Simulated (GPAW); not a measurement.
Computed Cu K edges (GPAW, LDA, excited-electron core hole (neutral cell), supercells with 6.4 to 6.8 Å between holes, Gaussian full width 1.55 eV up to 4 eV, rising linearly to 3.5 eV at 25 eV) of these absorbers are given in random order:
A. Cu2S (C2/c): 2 S at 2.25 Å and 1 S at 2.36 Å (distorted trigonal planar, site symmetry 2)
B. Cu2GeS3 (Imm2): 2 S at 2.27 Å, 1 S at 2.28 Å and 1 S at 2.30 Å (tetrahedral, site symmetry m)

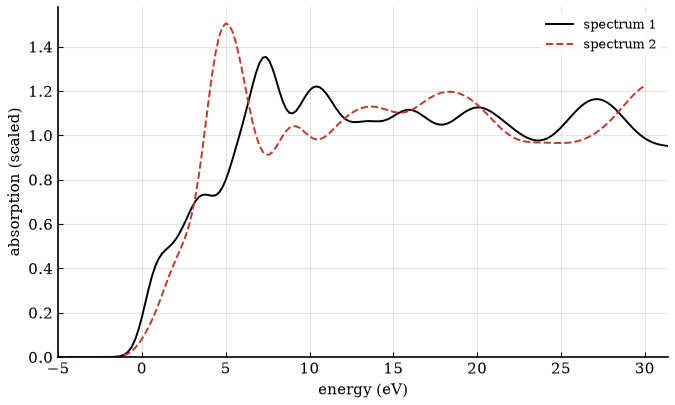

Energy from 8961.8 eV of photon energy (total-energy differences, less 29.8 eV, the free-atom term for the hole's spin); mean of 1 over the first 20 eV. In the free atom LDA prices this hole about 18 eV below PBE, which is itself good to a few eV.

Question: Which spectrum belongs to which crystal?

Spectrum 1 is A (rising edge 8964.4 eV, maxima 7.0 eV (1.35) and 10.0 eV (1.22) above its zero). Spectrum 2 is B (rising edge 8964.8 eV, maxima 5.0 eV (1.50) and 18.4 eV (1.20) above its zero). After the best relative shift (up to 4 eV allowed) the shapes differ by 17 % r.m.s. (of the curve's own r.m.s. level). Between 0 and 29 eV on the axis shown, they part most near 4.8 eV, where Cu2GeS3 (Imm2) is higher by 0.7. The rising edges span 0.4 eV, lowest for Cu2S (C2/c).

The script folds with a Gaussian, whereas the core hole's own line is a Lorentzian, so the onset is too steep and the first peak too high. Lifetime broadening is put in by hand, and intensities beyond about 20 eV depend on it. Meshes are coarse enough for small ripples in Cu2S (C2/c). Some cells keep the holes under 6.5 Å apart, so shapes are probably not fully converged. Cu2S (C2/c) has several inequivalent sites of the absorber; only the listed one is shown, while a measurement adds them all. The structures are entries of the Materials Project (computed), used as given.

Wall times in the study that this comes from, which may hold more runs than are used here (GPAW, LDA), on shared hosts:

| run | formula | atoms | k-mesh | cutoff | spectrum's k-mesh | empty bands | core hole | hardware | wall time |
| --- | --- | --- | --- | --- | --- | --- | --- | --- | --- |
| SCF | Cu2GeS3 | 6 | 8×8×8 | 500 eV | – | – | – | 4 MPI ranks of Arm Neoverse V2 | 2.1 min |
| SCF | Cu2GeS3 | 12 | 5×5×4 | 500 eV | – | – | – | 4 MPI ranks of Arm Neoverse V2 | 1.8 min |
| core-level spectrum | Cu2GeS3 | 12 | 5×5×4 | 500 eV | 6×6×5 | 133 | XCH | 4 MPI ranks of Arm Neoverse V2 | 11 min |
| SCF | Cu2S | 6 | 7×7×4 | 430 eV | – | – | – | 4 MPI ranks of Intel Xeon 6975P-C (Granite Rapids) | 23 s |
| SCF | Cu2S | 18 | 3×3×3 | 430 eV | – | – | – | 4 MPI ranks of Intel Xeon 6975P-C (Granite Rapids) | 52 s |
| core-level spectrum | Cu2S | 18 | 3×3×3 | 430 eV | 3×3×3 | 176 | XCH | 4 MPI ranks of Intel Xeon 6975P-C (Granite Rapids) | 2.1 min |

[Hosts, paths, dates, database ids (printed as entryN), source tags and the programs' standing remarks are cut or masked in the printed files.]
